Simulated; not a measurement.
# Relaxation around La on the In site in In₂O₃

La on the In site in In₂O₃, a crystal with space group R3̄c: charge state −1, in a supercell of 80 atoms whose total spin moment was set to 1 μB. The atoms were relaxed with r²SCAN.

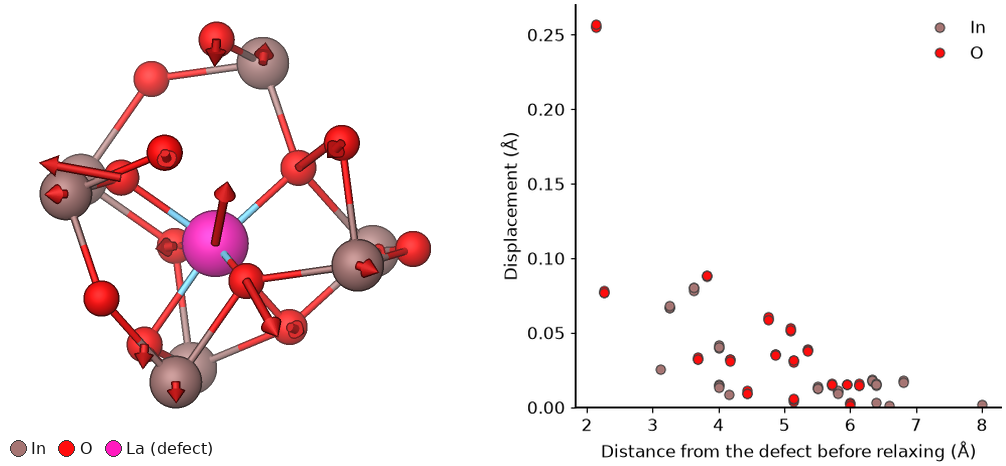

Left: the surroundings of the defect before relaxing, with arrows 6 times as long as the displacements. Right: how far each other atom moves.

The nearest neighbours of the La atom are six O. Their distance from it grows from 2.19 to 2.40 Å on average. La itself leaves the site's centre by 0.26 Å. The largest displacement of another atom is 0.26 Å; beyond 5.5 Å, half the shortest distance between a defect and its periodic image, no atom moves by more than 0.02 Å.

Cost of the run (relaxation of atoms, r2SCAN, spin-polarised, LaIn31O48, 80 atoms, charge -1, k-mesh 1×1×1, cutoff 500 eV): 5.7 min of wall time on 8 threads of Arm Neoverse V1, shared host.
